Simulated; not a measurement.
# SiNH3 (singlet): one geometry, many settings at scale of all distances = 0.884

What do other methods and options give for SiNH3 (singlet) at this geometry, and how long do they take?

Computed with an electronic-structure code, Gaussian basis. Level: the settings change from run to run.

10 further runs of the same task are left out: 1 for a known fault of the program, 7 that didn't finish, 2 set aside as unsound or not needed.

### 1 The geometry

The geometry derives from a PBE0/def2-TZVP stationary point (not a proven minimum). All distances are scaled together.

5 atoms, charge 0, spin multiplicity 1.

Atoms are counted from 1 here; the program's logs count them from 0.

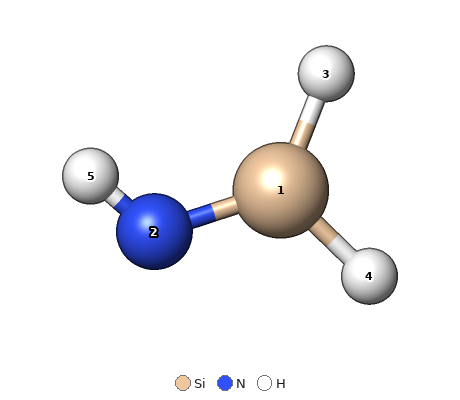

The geometry (silicon light orange, nitrogen blue, hydrogen white); atoms are numbered from 1 in the order of the file.

### 2 CCSD/cc-pVDZ

The input, in.yaml:

```yaml
crystal:
  periodic: [false, false, false]
  atoms:
    - {symbol: Si, position_ang: [0.000000, -0.026308, 0.445968]}
    - {symbol: N, position_ang: [0.000000, 0.100957, -0.956279]}
    - {symbol: H, position_ang: [0.000000, -1.115613, 1.186952]}
    - {symbol: H, position_ang: [0.000000, 1.064818, 1.162487]}
    - {symbol: H, position_ang: [0.000000, -0.619093, -1.487190]}
basis:
  gaussian: {orbitals: cc-pVDZ}
magnetization: {spin_polarized: false}
hamiltonian: {xc: {name: PBE0}}
correlation: {method: ccsd, electrons: all}
```

Run with:

```
$ dft run in.yaml --threads 1 --pin off --events-out ev --progress --plain --max-ram 2393MiB
```

What it wrote:

```text
Functional definition: PBE0
  name "PBE0"
  cite "Adamo & Barone, J. Chem. Phys. 110, 6158 (1999) doi:10.1063/1.478522"
  cite "Perdew, Burke & Ernzerhof, Phys. Rev. Lett. 77, 3865 (1996) doi:10.1103/PhysRevLett.77.3865"
  parent pbe
  parameter a = 0.25
  parameter kappa = 0.804
  parameter beta = 0.06672455060314922
  exchange = (1 - a)*pbe_x(kappa = kappa, mu = beta*pi^2/3) + a*exact_x
  correlation = pbe_c(beta = beta)
447 factors; integrals over basis functions are off by at most 1.1e-3 eV
mean field evaluation 1: about -9398.3487 eV, gradient 6.5e1 eV
mean field evaluation 2: about -9398.3452 eV, gradient 6.5e1 eV
mean field evaluation 4: about -9406.7566 eV, gradient 1.1e1 eV
mean field evaluation 8: about -9407.1970 eV, gradient 1.7e-1 eV
mean field evaluation 16: about -9390.6794 eV, gradient 2.0e1 eV
mean field -9407.19706659 eV, -345.7081157700 hartree, gradient 7.9e-6 eV, S^2 0.000000; 0 other end points of the search recorded, 0 dependent functions left out
reference -9387.30684190 eV, -344.9771634947 hartree; 12, 12 occupied and 35, 35 virtual orbitals, 447 factors
second order -7.63305367 eV of doubles, -0.21877425 eV of singles
cycle   1  -7.94185050 eV  change   -9.5e-2 eV  update   7.5e-2
cycle   2  -8.15366489 eV  change   -2.1e-1 eV  update   2.4e-2
cycle   3  -8.22408282 eV  change   -7.0e-2 eV  update   9.3e-3
cycle   4  -8.22254760 eV  change    1.5e-3 eV  update   2.4e-3
cycle   5  -8.22305831 eV  change   -5.1e-4 eV  update   9.4e-4
cycle   6  -8.22303300 eV  change    2.5e-5 eV  update   2.5e-4
cycle   7  -8.22299129 eV  change    4.2e-5 eV  update   8.4e-5
cycle   8  -8.22299389 eV  change   -2.6e-6 eV  update   3.1e-5
cycle   9  -8.22298789 eV  change    6.0e-6 eV  update   6.6e-6
Total energy: -9395.52982979 eV, -345.2793527260 hartree
```

It took 1.1 s on 1 thread of Intel Xeon Platinum 8488C, shared host.

From the report: correlation -8.2230 eV; T1 0.007; largest double amplitude 0.09. The orbitals are Kohn-Sham ones, so correlation energy and T1 don't compare with those on Hartree-Fock orbitals.

### 3 MP2 on RHF/cc-pVDZ

in.yaml: that of step 2 with these lines changed.

```diff
@@ -11,3 +11,3 @@
 magnetization: {spin_polarized: false}
-hamiltonian: {xc: {name: PBE0}}
-correlation: {method: ccsd, electrons: all}
+correlation: {method: mp2, electrons: outside_noble_gas}
+accuracy: high
```

Launched as before.

What it wrote:

```text
Functional definition: HF
  name "HF"
  cite "Fock, Z. Phys. 61, 126 (1930) doi:10.1007/BF01340294"
  parent pbe
  exchange = exact_x
  correlation = 0
1041 factors; integrals over basis functions are off by at most 3.7e-9 eV
mean field evaluation 1: about -9383.7386 eV, gradient 4.1e1 eV
mean field evaluation 2: about -9383.7515 eV, gradient 4.1e1 eV
mean field evaluation 4: about -9387.5461 eV, gradient 2.4e0 eV
mean field evaluation 8: about -9387.5767 eV, gradient 7.4e-4 eV
mean field -9387.57669788 eV, -344.9870805192 hartree, gradient 5.1e-8 eV, S^2 0.000000; 0 other end points of the search recorded, 0 dependent functions left out
6 core orbitals not correlated: weight in the atoms' cores, before any rotation towards them, 1.000 or more for the frozen orbitals, at most 0.000 for the correlated occupied ones
reference -9387.57669788 eV, -344.9870805192 hartree; 6, 6 occupied and 35, 35 virtual orbitals, 1041 factors
second order -7.06985054 eV of doubles, -0.00000000 eV of singles
Total energy: -9394.64654842 eV, -345.2468927343 hartree
```

Run time: 0.69 s. Hardware: 1 thread of Intel Xeon Platinum 8488C, shared host.

### 4 HF/def2-SVPD

in.yaml: that of step 3 with these lines changed.

```diff
@@ -9,5 +9,6 @@
 basis:
-  gaussian: {orbitals: cc-pVDZ}
+  gaussian: {orbitals: def2-SVPD, fitting: {mean_field: def2-universal-jkfit}}
 magnetization: {spin_polarized: false}
-correlation: {method: mp2, electrons: outside_noble_gas}
+hamiltonian: {xc: hf}
 accuracy: high
+output: {forces: true, orbitals: {seedname: orbitals}}
```

Launched as before.

What it wrote:

```text
Functional definition: HF
  name "HF"
  cite "Fock, Z. Phys. 61, 126 (1930) doi:10.1007/BF01340294"
  parent pbe
  exchange = exact_x
  correlation = 0
259 factors; integrals over basis functions are off by at most 2.5e-1 eV
mean field evaluation 1: about -9380.3601 eV, gradient 4.1e1 eV
mean field evaluation 2: about -9382.3388 eV, gradient 3.0e1 eV
mean field evaluation 4: about -9384.2129 eV, gradient 5.0e-1 eV
mean field evaluation 8: about -9384.2151 eV, gradient 1.2e-8 eV
mean field -9384.21514025 eV, -344.8635455547 hartree, gradient 1.2e-8 eV, S^2 0.000000; 0 other end points of the search recorded, 0 dependent functions left out
the calculation of the forces begins
reference -9384.21514025 eV, -344.8635455547 hartree; 12, 12 occupied and 56, 56 virtual orbitals, 259 factors
Total energy: -9384.21514025 eV, -344.8635455547 hartree
Atom 0 at     0.000000    -0.026308     0.445968 Å, force     0.000000    -0.458273     9.651068 eV/Å
Atom 1 at     0.000000     0.100957    -0.956279 Å, force    -0.000000     5.834151   -10.004635 eV/Å
Atom 2 at     0.000000    -1.115613     1.186952 Å, force    -0.000000    -3.935257     2.614199 eV/Å
Atom 3 at     0.000000     1.064818     1.162487 Å, force    -0.000000     4.039075     3.070910 eV/Å
Atom 4 at     0.000000    -0.619093    -1.487190 Å, force     0.000000    -5.479695    -5.331543 eV/Å
Dipole moment:    -0.000000    -0.322678     0.476061 e Å
```

Wall time 0.24 s (1 thread of Intel Xeon Platinum 8488C, shared host).

### 5 BCCD on RHF/def2-mTZVP

in.yaml: that of step 4 with these lines changed.

```diff
@@ -9,6 +9,4 @@
 basis:
-  gaussian: {orbitals: def2-SVPD, fitting: {mean_field: def2-universal-jkfit}}
+  gaussian: {orbitals: def2-mTZVP}
 magnetization: {spin_polarized: false}
-hamiltonian: {xc: hf}
-accuracy: high
-output: {forces: true, orbitals: {seedname: orbitals}}
+correlation: {method: bccd, electrons: outside_noble_gas, diis_vectors: 12}
```

Same command.

What it wrote:

```text
Functional definition: HF
  name "HF"
  cite "Fock, Z. Phys. 61, 126 (1930) doi:10.1007/BF01340294"
  parent pbe
  exchange = exact_x
  correlation = 0
446 factors; integrals over basis functions are off by at most 1.0e-3 eV
mean field evaluation 1: about -9383.9141 eV, gradient 4.6e1 eV
mean field evaluation 2: about -9383.9162 eV, gradient 4.6e1 eV
mean field evaluation 4: about -9388.2566 eV, gradient 2.7e0 eV
mean field evaluation 8: about -9388.2881 eV, gradient 1.9e-1 eV
mean field evaluation 16: about -9388.2847 eV, gradient 5.2e-1 eV
mean field -9388.28852080 eV, -345.0132395289 hartree, gradient 2.6e-6 eV, S^2 0.000000; 0 other end points of the search recorded, 0 dependent functions left out
6 core orbitals not correlated: weight in the atoms' cores, before any rotation towards them, 1.000 or more for the frozen orbitals, at most 0.000 for the correlated occupied ones
reference -9388.28852080 eV, -345.0132395289 hartree; 6, 6 occupied and 38, 38 virtual orbitals, 446 factors
second order -6.73410758 eV of doubles, -0.00000000 eV of singles
cycle   1  -6.96951215 eV  change   -2.4e-1 eV  update   6.9e-2
cycle   2  -7.16778255 eV  change   -2.0e-1 eV  update   2.2e-2
cycle   3  -7.22023538 eV  change   -5.2e-2 eV  update   1.3e-2
cycle   4  -7.21385304 eV  change    6.4e-3 eV  update   3.4e-3
cycle   5  -7.21277274 eV  change    1.1e-3 eV  update   1.6e-3
cycle   6  -7.21306470 eV  change   -2.9e-4 eV  update   4.6e-4
cycle   7  -7.21309490 eV  change   -3.0e-5 eV  update   1.5e-4
cycle   8  -7.21309309 eV  change    1.8e-6 eV  update   4.4e-5
cycle   9  -7.21309751 eV  change   -4.4e-6 eV  update   1.6e-5
cycle  10  -7.21309357 eV  change    3.9e-6 eV  update   5.0e-6
Total energy: -9395.50161437 eV, -345.2783158283 hartree
```

Wall time 0.72 s (1 thread of Intel Xeon Platinum 8488C, shared host).

From the report: correlation -7.2131 eV; largest double amplitude 0.07.

### 6 CCSD(T)/cc-pVDZ

in.yaml: that of step 5 with these lines changed.

```diff
@@ -9,4 +9,5 @@
 basis:
-  gaussian: {orbitals: def2-mTZVP}
-magnetization: {spin_polarized: false}
-correlation: {method: bccd, electrons: outside_noble_gas, diis_vectors: 12}
+  gaussian: {orbitals: cc-pVDZ, fitting: {mean_field: def2-universal-jkfit}}
+magnetization: {spin_polarized: true, initial_magnetization: 0}
+hamiltonian: {xc: {name: PBE0}}
+correlation: {method: ccsd_t, electrons: outside_noble_gas, diis_vectors: 12}
```

Launched as before.

What it wrote:

```text
Functional definition: PBE0
  name "PBE0"
  cite "Adamo & Barone, J. Chem. Phys. 110, 6158 (1999) doi:10.1063/1.478522"
  cite "Perdew, Burke & Ernzerhof, Phys. Rev. Lett. 77, 3865 (1996) doi:10.1103/PhysRevLett.77.3865"
  parent pbe
  parameter a = 0.25
  parameter kappa = 0.804
  parameter beta = 0.06672455060314922
  exchange = (1 - a)*pbe_x(kappa = kappa, mu = beta*pi^2/3) + a*exact_x
  correlation = pbe_c(beta = beta)
259 factors; integrals over basis functions are off by at most 2.4e-1 eV
mean field evaluation 1: about -9398.3473 eV, gradient 4.6e1 eV
mean field evaluation 2: about -9398.3462 eV, gradient 4.6e1 eV
mean field evaluation 4: about -9406.7570 eV, gradient 8.0e0 eV
mean field evaluation 8: about -9407.1979 eV, gradient 1.2e-1 eV
mean field evaluation 16: about -9407.1980 eV, gradient 6.8e-7 eV
mean field -9407.19801347 eV, -345.7081505672 hartree, gradient 6.8e-7 eV, S^2 0.000000; 1 other end points of the search recorded, 0 dependent functions left out
6 core orbitals not correlated: weight in the atoms' cores, before any rotation towards them, 1.000 or more for the frozen orbitals, at most 0.000 for the correlated occupied ones
reference -9387.30582614 eV, -344.9771261661 hartree; 6, 6 occupied and 35, 35 virtual orbitals, 259 factors
second order -7.33863630 eV of doubles, -0.17037108 eV of singles
cycle   1  -7.63741835 eV  change   -1.3e-1 eV  update   7.5e-2
cycle   2  -7.85019548 eV  change   -2.1e-1 eV  update   2.4e-2
cycle   3  -7.91757467 eV  change   -6.7e-2 eV  update   9.5e-3
cycle   4  -7.91812649 eV  change   -5.5e-4 eV  update   2.5e-3
cycle   5  -7.91773431 eV  change    3.9e-4 eV  update   9.8e-4
cycle   6  -7.91756102 eV  change    1.7e-4 eV  update   2.7e-4
cycle   7  -7.91756565 eV  change   -4.6e-6 eV  update   8.9e-5
cycle   8  -7.91758173 eV  change   -1.6e-5 eV  update   3.2e-5
cycle   9  -7.91757365 eV  change    8.1e-6 eV  update   6.9e-6
perturbative correction -0.23730659 eV, -0.0087208563 hartree
Total energy: -9395.46070637 eV, -345.2768124873 hartree
```

It took 1.7 s on 1 thread of Intel Xeon Platinum 8488C, shared host.

From the report: ⟨S²⟩ of the determinant 0.000 (pure singlet: 0.00); correlation -8.1549 eV; T1 0.010; largest double amplitude 0.09. The orbitals are Kohn-Sham ones, so correlation energy and T1 don't compare with those on Hartree-Fock orbitals.

### 7 BCCD(T)/6-31G*

The input, in.yaml:

```yaml
crystal:
  periodic: [false, false, false]
  atoms:
    - {symbol: Si, position_ang: [0.000000, -0.026308, 0.445968]}
    - {symbol: N, position_ang: [0.000000, 0.100957, -0.956279]}
    - {symbol: H, position_ang: [0.000000, -1.115613, 1.186952]}
    - {symbol: H, position_ang: [0.000000, 1.064818, 1.162487]}
    - {symbol: H, position_ang: [0.000000, -0.619093, -1.487190]}
basis:
  gaussian: {orbitals: "6-31G*"}
magnetization: {spin_polarized: false}
hamiltonian: {xc: {name: PBE}}
correlation: {method: bccd_t, electrons: all}
```

Same command.

What it wrote:

```text
Functional definition: PBE
  name "PBE"
  cite "Perdew, Burke & Ernzerhof, Phys. Rev. Lett. 77, 3865 (1996) doi:10.1103/PhysRevLett.77.3865"
  parent pbe
  parameter kappa = 0.804
  parameter beta = 0.06672455060314922
  exchange = pbe_x(kappa = kappa, mu = beta*pi^2/3)
  correlation = pbe_c(beta = beta)
397 factors; integrals over basis functions are off by at most 9.4e-4 eV
mean field evaluation 1: about -9393.0216 eV, gradient 7.8e1 eV
mean field evaluation 2: about -9393.0125 eV, gradient 7.8e1 eV
mean field evaluation 4: about -9403.9253 eV, gradient 2.4e1 eV
mean field evaluation 8: about -9405.8442 eV, gradient 3.2e-1 eV
mean field evaluation 16: about -9405.8433 eV, gradient 7.0e-6 eV
mean field evaluation 32: about -9342.9554 eV, gradient 5.1e1 eV
mean field -9405.84331840 eV, -345.6583664418 hartree, gradient 7.0e-6 eV, S^2 0.000000; 0 other end points of the search recorded, 0 dependent functions left out
reference -9386.67506774 eV, -344.9539462225 hartree; 12, 12 occupied and 28, 28 virtual orbitals, 397 factors
second order -7.22407999 eV of doubles, -0.41823075 eV of singles
cycle   1  -7.57439814 eV  change    5.9e-2 eV  update   7.3e-2
cycle   2  -7.74275243 eV  change   -1.7e-1 eV  update   2.6e-2
cycle   3  -7.81197647 eV  change   -6.9e-2 eV  update   9.3e-3
cycle   4  -7.81936971 eV  change   -7.4e-3 eV  update   3.0e-3
cycle   5  -7.81948530 eV  change   -1.2e-4 eV  update   1.1e-3
cycle   6  -7.81968379 eV  change   -2.0e-4 eV  update   3.0e-4
cycle   7  -7.81964952 eV  change    3.4e-5 eV  update   1.2e-4
cycle   8  -7.81964019 eV  change    9.3e-6 eV  update   3.5e-5
cycle   9  -7.81964294 eV  change   -2.8e-6 eV  update   1.1e-5
perturbative correction -0.21369426 eV, -0.0078531191 hartree
Total energy: -9394.70840494 eV, -345.2491659194 hartree
```

Wall time 1.3 s (1 thread of Intel Xeon Platinum 8488C, shared host).

From the report: correlation -8.0333 eV; largest double amplitude 0.09.

### 8 All runs side by side

Where basis and cores are those of an earlier RCCSDT(Q)/cc-pVDZ run (-9395.5508 eV), and the state is the same kind, the miss against it is given.

| level | correlated | functions | energy (eV) | from RCCSDT(Q) (meV) | time |
| --- | --- | --- | --- | --- | --- |
| CCSD/cc-pVDZ (on PBE0 orbitals) | all | 47 | -9395.5298 |  | 1.1 s |
| MP2 on RHF/cc-pVDZ | outside noble gas | 47 | -9394.6465 | 904.2 | 0.69 s |
| HF/def2-SVPD |  | 68 | -9384.2151 |  | 0.24 s |
| BCCD on RHF/def2-mTZVP | outside noble gas | 50 | -9395.5016 |  | 0.72 s |
| CCSD(T)/cc-pVDZ (on PBE0 orbitals) | outside noble gas | 47 | -9395.4607 | 90.1 | 1.7 s |
| BCCD(T)/6-31G* (on PBE orbitals) | all | 40 | -9394.7084 |  | 1.3 s |

### 9 Results

| quantity | value |
| --- | --- |
| runs | 6 |
| quickest | HF/def2-SVPD, 0.24 s |
| slowest | CCSD(T)/cc-pVDZ (on PBE0 orbitals), 1.7 s |

In words: Total energies in different bases, with other cores or another treatment of relativity can't be set against each other. CCSD(T)/cc-pVDZ (on PBE0 orbitals) took 7 times as long as HF/def2-SVPD; the jobs differ in more than the method. Among the correlated runs with a miss given, it spans +90 to +904 meV. Cores frozen from Kohn-Sham orbitals shift the total energy.
